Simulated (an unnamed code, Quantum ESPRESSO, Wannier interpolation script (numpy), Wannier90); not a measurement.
# Spin Hall response of NbW, part 2 of 2

Aim: the intrinsic spin Hall conductivity of NbW and its change with filling.

Quantum ESPRESSO and Wannier90; PBE, plane waves, spinors with spin–orbit coupling; Wannier interpolation.

So far. Step 2 (The state with spin–orbit coupling): The run, held to time reversal, converged; its Fermi energy lies at 19.84 eV on this program's zero.

## 7. Check of the interpolation

Level of this step: PBE plane-wave DFT on spinors with spin-orbit coupling, PseudoDojo norm-conserving fully relativistic potentials; Wannier interpolation (Wannier90).

Before any sum the model is held against the path.

Contents of w.win:

```
(the same file with)
geninterp = true
```

Run with:

```
OMP_NUM_THREADS=1 postw90.x w > geninterp.out
```

What it wrote:

```text
[excerpt: banners, tables of k-points and intermediate centres left out]
                                    SYSTEM
                                    ------
                              Lattice Vectors (Ang)
                    a_1     1.617429  -2.273627   0.000000
                    a_2     1.617429   2.273627   0.000000
                    a_3     0.000000   0.000000   4.598495
                   Unit Cell Volume:      33.82129  (Ang^3)
                        Reciprocal-Space Vectors (Ang^-1)
                    b_1     1.942337  -1.381754   0.000000
                    b_2     1.942337   1.381754  -0.000000
                    b_3    -0.000000   0.000000   1.366357
 *----------------------------------------------------------------------------*
 |   Site       Fractional Coordinate          Cartesian Coordinate (Ang)     |
 +----------------------------------------------------------------------------+
 | nb   1   0.00000   0.00000   0.00000   |    0.00000   0.00000   0.00000    |
 | w    1   0.50000   0.50000   0.50000   |    1.61743   0.00000   2.29925    |
 *----------------------------------------------------------------------------*
 *-------------------------------- POSTW90 -----------------------------------*
 |  Number of Wannier Functions               :                36             |
 |  Number of electrons per state             :                 1             |
 |  Scissor shift applied to conduction bands :             0.000             |
 |  Number of valence bands                   :       not defined             |
 |  Fermi energy (eV)                         :             0.000             |
 |  Output verbosity (1=low, 5=high)          :                 1             |
 |  Timing Level (1=low, 5=high)              :                 1             |
[... cut ...]
 *----------------------------------------------------------------------------*
 *------------------------Generic Band Interpolation--------------------------*
 |  Compute Properties at given k-points      :                 T             |
 |  Calculate band gradients                  :                 F             |
 |  Write data into a single file             :                 T             |
 *----------------------------------------------------------------------------*
 *---------------------------------- K-MESH ----------------------------------*
 +----------------------------------------------------------------------------+
 |                    Distance to Nearest-Neighbour Shells                    |
 |                    ------------------------------------                    |
 |          Shell             Distance (Ang^-1)          Multiplicity         |
 |          -----             -----------------          ------------         |
 +----------------------------------------------------------------------------+
 | The b-vectors are chosen automatically                                     |
 | The following shells are used:                       1,  2,  3             |
 +----------------------------------------------------------------------------+
 |                        Shell   # Nearest-Neighbours                        |
 |                        -----   --------------------                        |
 |                          1               2                                 |
 |                          2               4                                 |
 |                          3               2                                 |
 +----------------------------------------------------------------------------+
 | Completeness relation is fully satisfied [Eq. (B1), PRB 56, 12847 (1997)]  |
 +----------------------------------------------------------------------------+
 |                  b_k Vectors (Ang^-1) and Weights (Ang^2)                  |
 |                  ----------------------------------------                  |
 |            No.         b_k(x)      b_k(y)      b_k(z)        w_b           |
 |            ---        --------------------------------     --------        |
 +----------------------------------------------------------------------------+
 |                           b_k Directions (Ang^-1)                          |
 |                           -----------------------                          |
 |            No.           x           y           z                         |
 |            ---        --------------------------------                     |
 +----------------------------------------------------------------------------+
 Reading restart information from file w.chk :
 written on   at 01:21:01 ... done
 *---------------------------------------------------------------------------*
 |                      Generic Band Interpolation routines                  |
 *---------------------------------------------------------------------------*
 |                                All done.                                  |
 *---------------------------------------------------------------------------*
 *===========================================================================*
 *===========================================================================*
 All done: postw90 exiting
```

Wannier model against the run's bands. Electronic bands along the path, in eV, zero at the Fermi level; # counts the bands kept:

| point | #7 | #8 | #9 | #10 | #11 | #12 | #13 | #14 |
| --- | --- | --- | --- | --- | --- | --- | --- | --- |
| Γ | -0.21 | -0.21 | -0.16 | -0.16 | 0.12 | 0.12 | 1.71 | 1.71 |
| Y | -2.26 | -2.25 | 1.59 | 1.59 | 2.96 | 2.97 | 4.43 | 4.43 |
| C0 | -2.30 | -2.29 | 0.13 | 0.13 | 2.88 | 2.88 | 3.34 | 3.35 |
| Σ0 | -2.30 | -2.29 | 0.13 | 0.13 | 2.88 | 2.88 | 3.34 | 3.35 |
| Γ | -0.21 | -0.21 | -0.16 | -0.16 | 0.12 | 0.12 | 1.71 | 1.71 |
| Z | -1.00 | -1.00 | -0.90 | -0.84 | -0.57 | -0.52 | 2.15 | 2.16 |

The same for DFT:

| point | #7 | #8 | #9 | #10 | #11 | #12 | #13 | #14 |
| --- | --- | --- | --- | --- | --- | --- | --- | --- |
| Γ | -0.21 | -0.21 | -0.16 | -0.16 | 0.12 | 0.12 | 1.71 | 1.71 |
| Y | -2.25 | -2.25 | 1.77 | 1.77 | 2.98 | 2.98 | 3.81 | 3.81 |
| C0 | -2.29 | -2.29 | 0.10 | 0.10 | 2.69 | 2.69 | 3.10 | 3.10 |
| Σ0 | -2.29 | -2.29 | 0.10 | 0.10 | 2.69 | 2.69 | 3.10 | 3.10 |
| Γ | -0.21 | -0.21 | -0.16 | -0.16 | 0.12 | 0.12 | 1.71 | 1.71 |
| Z | -1.00 | -1.00 | -0.93 | -0.93 | -0.47 | -0.47 | 2.11 | 2.11 |

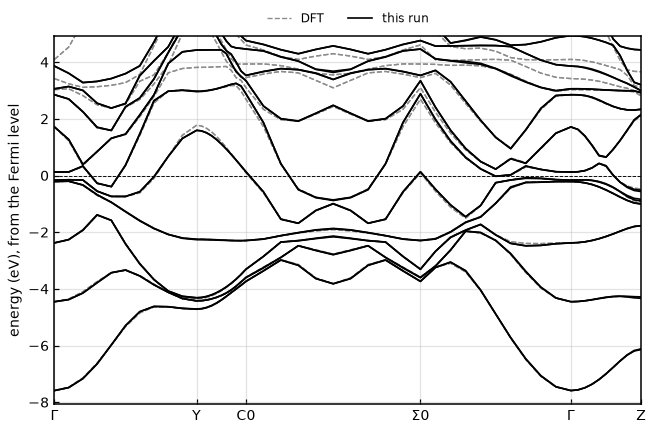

Electronic bands along the path; dashed: DFT.

This step gave:

- miss along the path near the Fermi energy, r.m.s.: 0.0297 eV
- miss along the path near the Fermi energy, largest: 0.1377 eV

## 8. Berry-phase sums

Now the model is summed over the zone. Several meshes show the convergence; the finer ones use the symmetry of the state to skip equivalent points.

A script takes Wannier90's subspace and gauge as they are, with no iterations of its own, and reads the exact spin matrices. Pairs of states closer than 0.02 eV are damped in the spin and orbital sums (the key broadening serves the optics alone). Meshes are rounded to multiples of the Wannier mesh, and the results are averaged over the point group, which imposes its zeros and equalities. 

Contents of berry.in:

```
seed = w
model = wannier90
reduce_mesh = true
fermi_energy = 19.83975
temperature = 100
threads = 4
electrons = 11
meshes = 25 25 15  50 50 30  80 80 48
outer_window = 12.05 60.29
frozen_window = 12.05 22.84
broadening = 0.2
```

Run with:

```
python berry.py berry.in
```

What it wrote:

```text
Wannier interpolation of Berry-phase quantities

 bands 74, functions 36, k-points 75 (5 5 3), neighbours 8
 states in the outer window: 68 to 72; frozen: 10 to 18
 subspace: Omega_I = 34.0138 A^2 [...]; least singular value of the projections 3.81e-02; [...]; share on the trial orbitals 0.9568
 total spread 40.3507 A^2
   n      centre (A)                     spread (A^2)
   1    0.0000   -0.7488   -0.6010     1.1052
   2   -0.8924    0.0000   -0.0001     1.1858
   3    0.0000    0.7496    0.6010     1.1074
   4    0.0000   -0.7486   -0.6007     1.1035
   5   -0.8922    0.0000   -0.0001     1.1875
   6    0.8926    0.0000    0.0001     1.1845
[...]
sums are averaged over 16 operations of the point group (8 with time reversal)
 Fermi level of the model for 11 electrons at 100 K: 19.8237 eV (-16 meV from the typed one)
 model ready after 9 s

 anomalous Hall conductivity at the Fermi level (S/cm)
   mesh            T = 0: yz          zx          xy    |  T: yz          zx          xy       seconds   points summed
   25   25   15          0.0         0.0         0.0  |         0.0         0.0         0.0       9.5      9375
   50   50   30          0.0         0.0         0.0  |         0.0         0.0         0.0      11.0     13950
   80   80   48          0.0         0.0         0.0  |         0.0         0.0         0.0      37.2     49275
 mesh 25 25 15: spin Hall z:xy x:yz y:zx    -642.9    -603.3    -699.9; orbital    4612.1    4854.6    4643.2; Nernst   0.000   0.000   0.000
 mesh 50 50 30: spin Hall z:xy x:yz y:zx    -610.5    -600.9    -688.4; orbital    4632.3    4859.5    4643.5; Nernst   0.000   0.000   0.000
 mesh 80 80 48: spin Hall z:xy x:yz y:zx    -601.6    -594.2    -676.8; orbital    4624.6    4852.0    4645.1; Nernst   0.000   0.000   0.000
 largest part removed by the averaging on the shifted mesh 25 25 15 (noise of model and mesh): ahc 25, shc 56, ohc 30

 at the Fermi level, T = 100 K: states below 10.999, density of states 1.112 /eV a cell
[...]
plasma energies xx yy zz (eV):    7.555    7.431    7.514
[...]
spin Hall conductivity ((hbar/e) S/cm); rows current, columns field
   x         0.0        0.0        0.0
             0.0        0.0     -594.2
             0.0      548.1        0.0
   y         0.0        0.0      862.8
             0.0        0.0        0.0
          -676.8        0.0        0.0
   z         0.0     -601.6        0.0
           732.3        0.0        0.0
             0.0        0.0        0.0
 orbital (atom-centred) Hall conductivity ((hbar/e) S/cm); rows current, columns field
   x         0.0        0.0        0.0
             0.0        0.0     4852.0
             0.0    -4703.0        0.0
   y         0.0        0.0    -4385.2
             0.0        0.0        0.0
          4645.1        0.0        0.0
   z         0.0     4624.6        0.0
         -4721.1        0.0        0.0
             0.0        0.0        0.0
[...]
done after 67 s
```

It took 67 s on 4 threads; peak memory 0.45 GiB.

The model follows the run's bands within 1.5 eV of the Fermi energy to 30 meV r.m.s. and 138 meV at worst, inside the 50 and 400 meV that were set as limits.

On the meshes from coarse to fine the spin Hall component z:xy at 100 K reads -643, -610 and -602 (hbar/e) S/cm. The last step changes it by about 1 %, so at the Fermi energy the sum has settled for this model.

T = 100 K, mesh [80, 80, 48]. Spin Hall conductivity against shift of the Fermi energy, zero at the neutral filling; values in (hbar/e) S/cm:

| shift of the Fermi energy (eV) | z:xy | x:yz | y:zx |
| --- | --- | --- | --- |
| -1.4 | -1003 | -370 | -546 |
| -1.2 | -1030 | -619 | -775 |
| -1.0 | -453 | -683 | -648 |
| -0.8 | -156 | -540 | 29.1 |
| -0.6 | -445 | -606 | 54.9 |
| -0.4 | -360 | -127 | -54.8 |
| -0.2 | -475 | -298 | -371 |
| 0.0 | -602 | -594 | -677 |
| 0.2 | -758 | -662 | -885 |
| 0.4 | -524 | -465 | -705 |
| 0.6 | -527 | -346 | -527 |
| 0.8 | -529 | -384 | -678 |
| 1.0 | -437 | -372 | -749 |
| 1.2 | -295 | -369 | -642 |
| 1.4 | 191 | -183 | -536 |

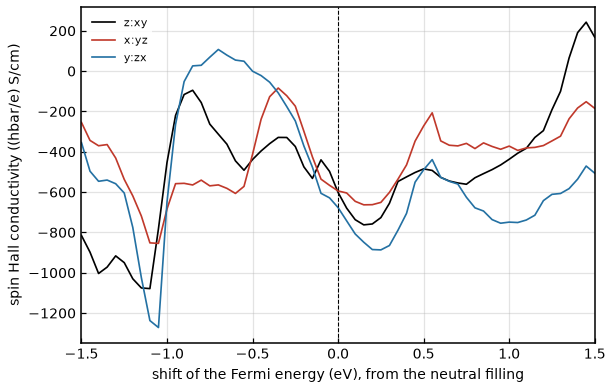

Spin Hall conductivity, plotted against shift of the Fermi energy.

## 9. Spin Hall conductivity by postw90

postw90 gives one component by its own formula, as a check of size and sign.

Contents of w.win:

```
(the same file with)
berry = true
berry_task = shc
shc_method = qiao
berry_kmesh = 20 20 12
shc_alpha = 1
shc_beta = 2
shc_gamma = 3
kubo_adpt_smr = false
kubo_smr_fixed_en_width = 0.1
fermi_energy_min = 18.8398
fermi_energy_max = 20.8398
fermi_energy_step = 0.1
```

Run with:

```
OMP_NUM_THREADS=1 mpirun -n 4 postw90.x w > shc.out
```

What it wrote:

```text
[excerpt: banners, tables of k-points and intermediate centres left out]
                                    SYSTEM
                                    ------
                              Lattice Vectors (Ang)
                    a_1     1.617429  -2.273627   0.000000
                    a_2     1.617429   2.273627   0.000000
                    a_3     0.000000   0.000000   4.598495
                   Unit Cell Volume:      33.82129  (Ang^3)
                        Reciprocal-Space Vectors (Ang^-1)
                    b_1     1.942337  -1.381754   0.000000
                    b_2     1.942337   1.381754  -0.000000
                    b_3    -0.000000   0.000000   1.366357
 *----------------------------------------------------------------------------*
 |   Site       Fractional Coordinate          Cartesian Coordinate (Ang)     |
 +----------------------------------------------------------------------------+
 | nb   1   0.00000   0.00000   0.00000   |    0.00000   0.00000   0.00000    |
 | w    1   0.50000   0.50000   0.50000   |    1.61743   0.00000   2.29925    |
 *----------------------------------------------------------------------------*
 *-------------------------------- POSTW90 -----------------------------------*
 |  Number of Wannier Functions               :                36             |
 |  Number of electrons per state             :                 1             |
 |  Scissor shift applied to conduction bands :             0.000             |
 |  Number of valence bands                   :       not defined             |
 |  Fermi energy     :      21 steps from   18.840 to   20.840 eV             |
 |  Output verbosity (1=low, 5=high)          :                 1             |
 |  Timing Level (1=low, 5=high)              :                 1             |
[... cut ...]
 +----------------------------------------------------------------------------+
 | Completeness relation is fully satisfied [Eq. (B1), PRB 56, 12847 (1997)]  |
 +----------------------------------------------------------------------------+
 |                  b_k Vectors (Ang^-1) and Weights (Ang^2)                  |
 |                  ----------------------------------------                  |
 |            No.         b_k(x)      b_k(y)      b_k(z)        w_b           |
 |            ---        --------------------------------     --------        |
 +----------------------------------------------------------------------------+
 |                           b_k Directions (Ang^-1)                          |
 |                           -----------------------                          |
 |            No.           x           y           z                         |
 |            ---        --------------------------------                     |
 +----------------------------------------------------------------------------+
 Reading restart information from file w.chk :
 written on   at 01:21:01 ... done
 Reading overlaps from w.mmn in get_AA_R
 Reading spin matrices from w.spn in get_SS_R : Created
 Reading spin matrices from w.spn in get_SHC_R : Created
 Reading overlaps from w.mmn in get_SHC_R
 Properties calculated in module  b e r r y
   * Spin Hall Conductivity
     Qiao's SHC (Phys.Rev.B 98.214402)
     Fermi energy scan
 Calculation started
   k-points       wall      diff
 Interpolation grid: 20 20 12
 Using fixed smearing
       fixed smearing width    0.100 eV
 Output data files related to Spin Hall conductivity:
   * w-shc-fermiscan.dat
 All done: postw90 exiting
```

T = 0 K, mesh [20, 20, 12]. Spin Hall conductivity, z:xy against shift of the Fermi energy, zero at the Fermi energy typed for the model:

| shift of the Fermi energy (eV) | spin Hall conductivity, z:xy ((hbar/e) S/cm) |
| --- | --- |
| -1.000 | -373 |
| -0.900 | -107 |
| -0.800 | -214 |
| -0.700 | -332 |
| -0.600 | -631 |
| -0.500 | -559 |
| -0.400 | -531 |
| -0.300 | -475 |
| -0.200 | -493 |
| -0.100 | -534 |
| 0.000 | -583 |
| 0.100 | -663 |
| 0.200 | -688 |
| 0.300 | -565 |
| 0.400 | -511 |
| 0.500 | -526 |
| 0.600 | -551 |
| 0.700 | -522 |
| 0.800 | -522 |
| 0.900 | -427 |
| 1.000 | -385 |

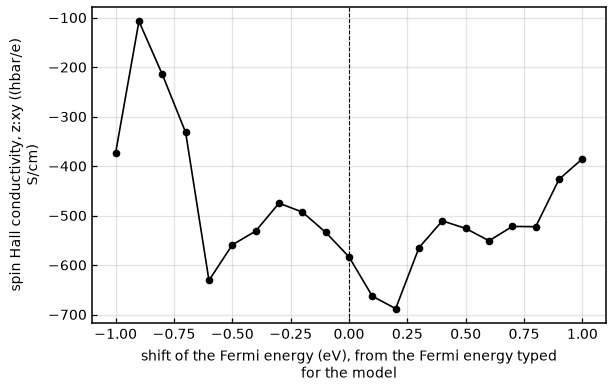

Spin Hall conductivity, z:xy, plotted against shift of the Fermi energy.

The scan is centred on the Fermi energy typed for the model. At zero temperature and on this coarse mesh it is a rough check: at zero shift it gives -583, and the dense sum at 100 K gave -602 for this component. The two also damp close pairs of states differently (0.1 and 0.02 eV), which matters where spin–orbit splittings are that small.

## 10. By hand

The volume an atom is 16.91 Å³, and its cube root, d = 2.57 Å, serves as a length scale. One conductance quantum over that length gives (e²/h)/d = 3.874×10⁻⁵ S / 2.57×10⁻⁸ cm = 1507 S/cm. The computed -602 (ħ/e) × S/cm is -0.40 of that. For a sample with a resistivity of 50 μΩ cm (σ = 2×10⁴ S/cm, a value assumed for the example) the spin Hall angle, θ = (2e/ħ) σ_s/σ, would be 2 × -602/20000 = -6.0 %; authors who leave out the factor 2 quote half of that.

## 11. What came out

```yaml
spin_hall_conductivity_z_xy_spin_current_field_at_100_k: -602 (hbar/e) S/cm
wannier_functions: 36, miss along the path 30 meV r.m.s. near the Fermi energy
```

**Reading.** The spin Hall conductivity z:xy is -602 (hbar/e) S/cm, a sizeable value. Within ±1.0 eV this spin Hall component is largest in size, about -762, with the Fermi energy shifted by 0.15 eV; away from zero shift the mesh wasn't checked. Along the transition series the intrinsic spin Hall conductivity tends to be negative up to about seven s and d electrons an atom and positive beyond, following the sign of L·S. This crystal has 5.5, and its sign follows the trend. Only the intrinsic part is computed; wherever there are carriers, scattering adds side-jump and skew parts of either sign. The cell comes from a database of computed structures and need not be a phase that has been made.

[Logs and program files are shortened in this print: banners, set-up blocks, solver, clock and traceback lines can be left out without a mark of their own.]

[Logs are printed without paths, hosts, clocks, repeated set-up lines and the standing remarks that a program may print on its own settings, such as how far it seeks lower states.]

[Hosts, paths, dates, database ids (printed as entryN), source tags and the programs' standing remarks are cut or masked in the printed files.]

[Where a cell is said to come from a database of computed structures, the database is the Materials Project.]

[Lattice constants of own cells that a recipe calls measured were typed without a cited source.]

[This study's Quantum ESPRESSO runs used version 7.5.]
